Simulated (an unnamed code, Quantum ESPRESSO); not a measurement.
# Mode couplings of MnRh (Pm-3m) in a second program, part 3 of 4

Each step names its level of theory.

So far, highest frequency, solved or plainly interpolated (cm⁻¹): step 4 (second program, linear response: Methfessel–Paxton smearing …) 290. The relaxed cell has a = 2.988 Å (conventional setting).

## Step 5: Resistivity: Methfessel–Paxton smearing of 0.2 eV

A first run on coarse meshes.

This step: DFT PBEsol, scalar-relativistic, plane waves, PAW (unnamed code).

Contents of input.yaml:

```yaml
crystal:
  lattice:
    - [2.9879036186, 0.0, 0.0]
    - [0.0, 2.9879036186, 0.0]
    - [0.0, 0.0, 2.9879036186]
  atoms:
    - { symbol: Mn, position: [0.0, 0.0, 0.0], spin: 3.69 }
    - { symbol: Rh, position: [0.5, 0.5, 0.5], spin: 0.65 }
kpoints:
  mp_grid: { grid: [6, 6, 6] }
hamiltonian:
  xc: pbesol
scf:
  occupations: { method: methfessel_paxton, width: 0.2 }
output:
  eigenvalues: true
  populations: true
magnetization:
  spin_polarized: true
phonons:
  method: dfpt
  qmesh: [2, 2, 2]
  temperatures: { t_max: 1000, t_step: 50 }
  qpath:
    path:
      - [[0.0, 0.0, 0.0], [0.0, 0.5, 0.0], [0.5, 0.5, 0.0], [0.0, 0.0, 0.0], [0.5, 0.5, 0.5], [0.0, 0.5, 0.0]]
      - [[0.5, 0.5, 0.5], [0.5, 0.5, 0.0]]
    npoints: 10
  electrical_resistivity:
    mesh: [8, 8, 8]
    temperatures: [20.0, 50.0, 77.0, 100.0, 150.0, 200.0, 300.0, 400.0, 600.0, 800.0]
  electron_occupations: "off"
```

Command:

```
$ dft run input.yaml --threads 4 --pin off --max-ram 8192MiB --backend cpu --events-out ev --progress --plain --runs-dir out
```

Numbers of over 12 decimals in the logs are rounded to 6 here.

What it wrote:

```text
[...]
Crystal: 2 atoms, lattice volume = 26.675 Å³
Basis set: ecut = 420 eV, 485 PW (Γ), exchange–correlation on 40×40×40 points (8 copies of the dense FFT grid, shifted against one another)
Bands: 23, of which v1, the nominal top of the filled ones, is band 16 counted from 1 (15 counted from 0)
Symmetry: 48 space group operations
[...]
k-points: 20 of 216
[...]
Starting moments: Σ|m| = 4.34 μB on 2 of 2 sites
[...]
SCF 1 converged in 15 iterations: F = -10207.645292 eV  dr2 = 3.33e-9
[...]
Stability of the state it starts from, as read at its close in the collinear treatment: not read, because cold or Methfessel-Paxton smearing, or corrected tetrahedra, fill the levels in a way that the test cannot read (fill_not_monotonic); its run was given moments
Starting moments: Σ|m| = 4.34 μB on 2 of 2 sites; this step starts from the density that it was given
iter 1 solved again at ethr=6.86e-9 eV; its pass at ethr=3.10e-3 eV (dr2=2.19e-6 eV) is discarded
[...]
SCF iter   6: F=-10207.645292 eV  HF=-10207.645292 eV  |F-HF|=3.64e-12  |Δ(HF+E_count)|=  7.28e-11  S|Δr|=    0.00e0  Δρ=2.15e-7 (↑2.15e-7 ↓1.34e-7)  dr2=3.64e-12  dr2_m=5.95e-12  M=4.086 μB ∫|m|=4.143 μB  ethr=1.00e-12  ⟨swp⟩=4.0  Hψ=3873  notcnv=0
SCF 2 converged in 6 iterations: F = -10207.645292 eV  dr2 = 3.64e-12
this state was not tested for a lower state beside it, because cold or Methfessel-Paxton smearing, or corrected tetrahedra, fill the levels in a way that the test cannot read (fill_not_monotonic; see scf.lower_state_search)
[...]
SCF iter   5: F=-10207.645292 eV  HF=-10207.645292 eV  |F-HF|=3.64e-12  |Δ(HF+E_count)|=  3.64e-12  S|Δr|=    0.00e0  Δρ=1.05e-7 (↑1.05e-7 ↓8.80e-8)  dr2=4.51e-13  dr2_m=2.01e-12  M=4.086 μB ∫|m|=4.143 μB  ethr=1.00e-12  ⟨swp⟩=1.3  Hψ=2021  notcnv=0
SCF 3 converged in 5 iterations: F = -10207.645292 eV  dr2 = 4.51e-13
phonons: the bands overlap, so this run is a metal and interpolates without the dipole-dipole term. If the crystal is really an insulator or semiconductor, its LO-TO splitting is missing
NSCF: frozen V_eff on 20 k-points
[...]
DFPT response loops at q = (0, 0, 0) (fractional): preconditioner auto → Kerker (q_TF=auto, 2.812 Å⁻¹) (partly filled bands, converged f_vac=0.000); β = 1.00, the filter's whole step (`scf.mixing.beta` (0.30) is not read by the response loops under this deck's `scf.mixing.preconditioner`; to damp them name `kerker` or `kerker_dos`, under which they read `scf.mixing.beta`, and type it under 1.00, their step now; both keys bind the ground state too); Anderson in place of MSR1
[...]
SCF iter   6: F=-10207.645292 eV  HF=-10207.645292 eV  |F-HF|=5.46e-12  |Δ(HF+E_count)|=  7.28e-11  S|Δr|=    0.00e0  Δρ=2.16e-7 (↑2.16e-7 ↓1.34e-7)  dr2=3.66e-12  dr2_m=5.95e-12  M=4.086 μB ∫|m|=4.143 μB  ethr=1.00e-12  ⟨swp⟩=2.0  Hψ=2602  notcnv=0
SCF 4 converged in 6 iterations: F = -10207.645292 eV  dr2 = 3.66e-12
[...]
SCF converged after 6 iterations
Magnetization: 4.0862 μB (18.0431 up, 13.9569 down)
Absolute magnetization: 4.1430 μB (∫|ρ↑−ρ↓|, with the PAW one-centre terms)
[...]
Per-site moments (μB) at R_I (Å): [(3.336555, 1.067385), (0.650424, 1.067385)]
Free energy (F): -10207.645292 eV
[...]
Internal energy: -10207.650340 eV  (E = F + TS)
E sigma→0 (E₀):  -10207.646554 eV
Entropy (-TS):   0.005048 eV (2.524 meV/atom)
Fermi energy:    19.581363 eV
Step filling:    the computed levels leave a gap of 0.0000 eV = 0.0 smearing widths at the electron count; against every level under it full and every level over it empty, smearing changes F+E_penalty+E_count by +2.090 meV and its σ→0 estimate by +0.828 meV
[...]
--- Band table (eV; the first three rows and the last of 40) ---
  k-point 0 ↑: bands = [... 12 lower, 16.7502, 16.7502, 18.4584, 18.4584, 19.8999, 19.8999, 19.8999, 28.3078, ... 3 higher]
  k-point 1 ↑: bands = [... 12 lower, 16.7471, 16.9380, 18.1208, 18.5888, 19.2719, 19.2719, 19.6672, 26.0561, ... 3 higher]
  k-point 2 ↑: bands = [... 12 lower, 16.8418, 17.2381, 17.4611, 18.1559, 18.1559, 18.9490, 19.0545, 22.5970, ... 3 higher]
  k-point 19 ↓: bands = [... 12 lower, 18.5508, 18.5508, 19.9717, 19.9717, 22.1746, 22.1746, 29.0071, 29.0071, ... 3 higher]
--- Phonons (Γ-DFPT): 2 representative perturbations + reference (Σ response iterations 14) ---
  ASR residual: 7.809e-5 → 0.000e0 eV/Å²; symmetrization residual: 1.279e-11 eV/Å²
  ASR residual per site (eV/Å²): 7.81e-5 3.29e-5
  Γ frequencies (cm⁻¹): 0.00 0.00 0.00 244.47 244.47 244.47
--- Phonons (arbitrary-q DFPT): 4 irreducible q on the 2×2×2 mesh ---
  q = [0.0000, 0.0000, 0.0000] (star 1, of the zone-centre solve; hermiticity 3.16e-12, symmetrization 9.34e-13): -0.00 -0.00 0.00 244.47 244.47 244.47
  q = [0.0000, 0.0000, -0.5000] (star 3, 4 solved perturbations in 208 linear systems a pass and spin channel, the states on 64 of 216 k-point pairs; hermiticity 2.04e-11, symmetrization 1.02e-11): 152.32 152.32 182.61 199.24 199.24 291.09
[...]
sum rule: each row above includes the acoustic sum rule's correction from the zone centre's row sums; it moved no ω² by more than (0.62 cm⁻¹)²
  mesh force constants: q→R imaginary residual 1.93e-17; ASR residual 7.809e-5 → 0.000e0 eV/Å²; symmetrization residual 8.882e-15 eV/Å²
  interpolated dispersion: 62 rows × 6 modes
  density of states and harmonic sums: on the 22×22×22 q-mesh, interpolated from the force constants of a 2×2×2 supercell (no non-analytic term)
  largest difference from the sums on the solved wave vectors: F 7.13e-2 eV, S 1.04e-4 and C_V 3.23e-5 eV/K
  zero-point energy: 0.073237 eV/cell   skipped modes (ω ≤ 0): 3   left out of the sums: 4.70e-5 of the cell's modes: C_V's classical limit lies that fraction below 3 k_B per atom; for a crystal, a wire or a layer, F and S can be off by more, and a phonons.interpolated_qmesh denser along its periods is the remedy for the sampling
--- Electrical resistivity: potentials and phonons of a 2×2×2 supercell ---
  scattering by harmonic phonons alone, with no dipole-dipole term; scattering by other electrons, impurities, surfaces and spin disorder is left out, and so is spin–orbit coupling
  the resistivity is that of a variational response, whose dependence on the energy is improved iteratively
  at the Fermi level of each mesh (of a tensor a third of its trace):
           mesh   spin    states/(eV spin)  plasma energy (eV)         λ      λ_tr    ħω_log (meV)
          8×8×8     up              1.1836              4.5679    0.2940    0.3375          20.583
          8×8×8   down              0.1642              1.9640    0.0490    0.0501          21.485
          4×4×4     up              0.8448              3.6805    0.2377    0.2716          22.386
          4×4×4   down              0.0877              0.9734    0.0174    0.0181          25.506
  resistivity on the deck's mesh, µΩ·cm:
     T (K)       trace/3  mesh converged            xx            yy            zz    lowest order   relaxation time
     20.00     1.6149e-3              no     1.6149e-3     1.6149e-3     1.6149e-3       6.4598e-3         1.8021e-3
     50.00     1.6855e-1              no     1.6855e-1     1.6855e-1     1.6855e-1       2.7848e-1         1.8062e-1
     77.00     7.0890e-1             yes     7.0890e-1     7.0890e-1     7.0890e-1       9.2380e-1         7.2578e-1
    100.00      1.3847e0              no      1.3847e0      1.3847e0      1.3847e0        1.6373e0          1.3819e0
    150.00      3.0539e0              no      3.0539e0      3.0539e0      3.0539e0        3.3097e0          2.9728e0
    200.00      4.6982e0              no      4.6982e0      4.6982e0      4.6982e0        4.9625e0          4.5360e0
    300.00      7.7925e0              no      7.7925e0      7.7925e0      7.7925e0        8.1339e0          7.4835e0
    400.00      1.0743e1              no      1.0743e1      1.0743e1      1.0743e1        1.1210e1          1.0295e1
    600.00      1.6499e1              no      1.6499e1      1.6499e1      1.6499e1        1.7472e1          1.5769e1
    800.00      2.2242e1              no      2.2242e1      2.2242e1      2.2242e1        2.4318e1          2.1217e1
  mean free path at 20 K (of a tensor a third of its trace): 160098 nm by what each carries, 61315 by the Fermi surface alone
  Hall coefficient in a weak field at 20 K (a third of the trace): -1.073e-10 m³/C (how far it moves between the two finest meshes is not known); by each state's relaxation time: -1.123e-10 m³/C; by a constant relaxation time: 1.433e-10 m³/C
[...]
the resistivity times a path that all electrons share, by the Fermi surface of the deck's mesh alone (a third of the trace): 9.902e-16 Ω·m²
  not converged in the mesh (λ; λ_tr; the resistivity at 20 K by 77.87 %; the resistivity at 50 K by 24.21 %; the resistivity at 100 K by 15.76 %; the resistivity at 150 K by 32.01 %; the resistivity at 200 K by 37.93 %; the resistivity at 300 K by 42.60 %; the resistivity at 400 K by 46.33 %; the resistivity at 600 K by 53.56 %; the resistivity at 800 K by 58.95 %): between neighbouring meshes, the two finest first, [...]
  vibrations of 8 cells: unjudged by the run; compare a larger repeat
  the changes of the potential over all sites missed a rigid shift's by 0.00 % (the site terms' by 0.01 %)
  between the force constants' wavevectors the phonons are obtained by Fourier interpolation alone: phonons.electron_occupations is off
--- Löwdin populations: 2 sites ---
  site symbol       q [e]    m [muB]
     0     Mn     14.5137     3.4955
     1     Rh     17.1959     0.6341
  spilling = 0.009074 (of n_electrons = 32.000000)
```

Run time: 33 s. Hardware: 4 threads of Arm Neoverse V2, shared host; peak memory 0.73 GiB.

The column dr2 measures how far the density is from self-consistency, as an energy; F and HF (Harris–Foulkes) agree once it is small.

This step gave:

```yaml
magnetization: 4.086 μB
absolute_magnetization: 4.143 μB
site_moments: 3.337, 0.6504 μB
zero_point_energy: 0.07324 eV/cell
share_of_imaginary_modes_in_the_plain_interpolation_between_solved_wavevectors: 0
highest_frequency_solved_or_plainly_interpolated: 291.1 cm⁻¹
debye_temperature_second_moment: 380 K
resistivity_at_300_k: 7.793 μΩ cm
resistivity_times_mean_free_path: 9.902, 9.902, 9.902 × 10⁻¹⁶ Ω m² (xx, yy, zz)
coupling_lambda_by_branch: 0.055, 0.0629, 0.065, 0.0331, 0.0278, 0.0202 (branches by rank of frequency)
coupling_constant_lambda_spin_up: 0.294
coupling_constant_lambda_spin_down: 0.04902
log_mean_phonon_energy_omega_log_spin_up: 20.58 meV
log_mean_phonon_energy_omega_log_spin_down: 21.48 meV
density_of_states_at_the_fermi_level_spin_up: 1.184 states/eV a spin and cell
density_of_states_at_the_fermi_level_spin_down: 0.1642 states/eV a spin and cell
```

Solved on the 2×2×2 mesh alone; all other wavevectors are interpolated. Phonon branches along the path, in cm⁻¹:

```
    point  branch 1  branch 2  branch 3  branch 4  branch 5  branch 6
        Γ         0         0         0       244       244       244
        X       152       152       183       199       199       291
        M       143       143       168       202       279       279
        Γ         0         0         0       244       244       244
        R       208       208       208       238       238       238
        X       152       152       183       199       199       291
jump to R       208       208       208       238       238       238
        M       143       143       168       202       279       279
```

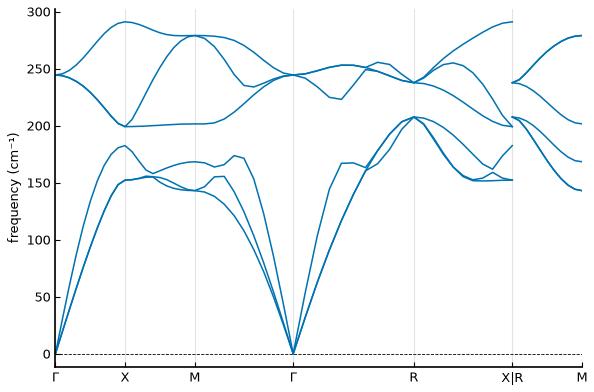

Phonon branches along the path.

One curve a spin channel. Eliashberg function α²F against phonon energy:

```csv
phonon energy (meV),α²F up,α²F tr up,α²F down,α²F tr down
5,6.5e-4,3.2e-4,4.2e-4,3.0e-4
10,0.0128,0.00886,0.00489,0.00519
15,0.0674,0.0549,0.0057,0.00723
20,0.200,0.209,0.0119,0.0131
25,0.0521,0.0731,0.0280,0.0238
30,0.108,0.165,0.0352,0.0367
35,0.0509,0.0779,0.00968,0.0148
```

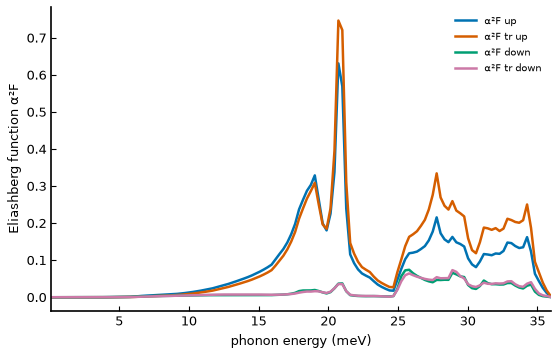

Eliashberg function α²F, plotted against phonon energy.

Phonon-limited, linearised Boltzmann equation on a 8x8x8 mesh. Table of resistivity, along x by temperature:

```csv
temperature (K),"resistivity, along x (μΩ cm)"
20,0.00161
50,0.169
77,0.709
100,1.39
150,3.05
200,4.70
300,7.79
400,10.7
600,16.5
800,22.2
```

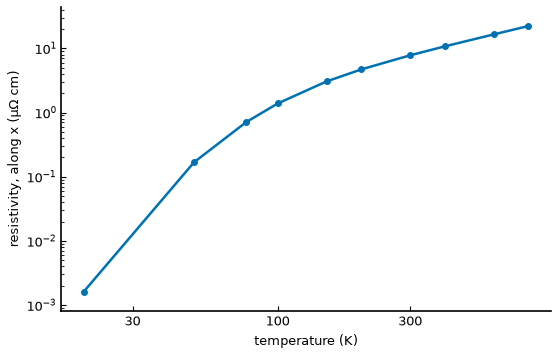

Resistivity, along x against temperature.

Resistivity, by row:

```csv
T (K),ρ_xx (μΩ cm),ρ_yy,ρ_zz,"ρ by Ziman's lowest order, mean","ρ by relaxation times, mean",within 2 % of the coarser mesh
20,0.001615,0.001615,0.001615,0.00646,0.001802,no
50,0.1686,0.1686,0.1686,0.2785,0.1806,no
77,0.7089,0.7089,0.7089,0.9238,0.7258,yes
100,1.385,1.385,1.385,1.637,1.382,no
150,3.054,3.054,3.054,3.31,2.973,no
200,4.698,4.698,4.698,4.962,4.536,no
300,7.793,7.793,7.793,8.134,7.483,no
400,10.74,10.74,10.74,11.21,10.29,no
600,16.5,16.5,16.5,17.47,15.77,no
800,22.24,22.24,22.24,24.32,21.22,no
```

Some points of the scattering mesh along the symmetry lines, up to three branches each (those of largest λ), at most 39 rows; the frequencies are those of the scattering step, which can differ from the solved and plainly interpolated ones; single rows converge slowly. Mode couplings:

```
   q1     q2     q3  branch  ħω (meV)     λ_q  half width (meV)
    0  0.375      0       1     16.39    0.12            0.0681
    0  0.375      0       2     16.39    0.12            0.0681
    0  0.375      0       3     21.14  0.0469            0.0444
 0.25    0.5      0       1     18.65   0.127            0.0934
 0.25    0.5      0       2     19.17  0.0724            0.0564
 0.25    0.5      0       3      19.9  0.0378            0.0317
  0.5    0.5      0       1     17.75   0.048             0.032
  0.5    0.5      0       2     17.75   0.048             0.032
  0.5    0.5      0       5      34.6  0.0168            0.0425
0.125  0.125      0       2      8.34  0.0961            0.0141
0.125  0.125      0       3     13.02   0.106            0.0382
0.125  0.125      0       5     29.67   0.051            0.0949
 0.25   0.25   0.25       1     17.36  0.0626            0.0399
 0.25   0.25   0.25       2     17.36  0.0626            0.0399
 0.25   0.25   0.25       3     20.76  0.0952            0.0868
0.375    0.5  0.375       1      22.5  0.0429             0.046
0.375    0.5  0.375       3     24.95  0.0432            0.0569
0.375    0.5  0.375       4     28.91  0.0447            0.0791
0.125    0.5  0.125       2     19.52   0.114            0.0921
0.125    0.5  0.125       3     20.15  0.0807            0.0694
0.125    0.5  0.125       4     25.55  0.0754             0.104
  0.5    0.5  0.375       1      23.9  0.0343            0.0414
  0.5    0.5  0.375       2      23.9  0.0343            0.0414
  0.5    0.5  0.375       3      25.1  0.0333            0.0444
  0.5    0.5      0       1     17.75   0.048             0.032
  0.5    0.5      0       2     17.75   0.048             0.032
  0.5    0.5      0       5      34.6  0.0168            0.0425
```

(Continued in part 4 of 4.)

[Logs are printed without paths, hosts, clocks, repeated set-up lines and the standing remarks that a program may print on its own settings, such as how far it seeks lower states.]

[Hosts, paths, dates, database ids (printed as entryN), source tags and the programs' standing remarks are cut or masked in the printed files.]

[This study's Quantum ESPRESSO runs used version 7.5.]
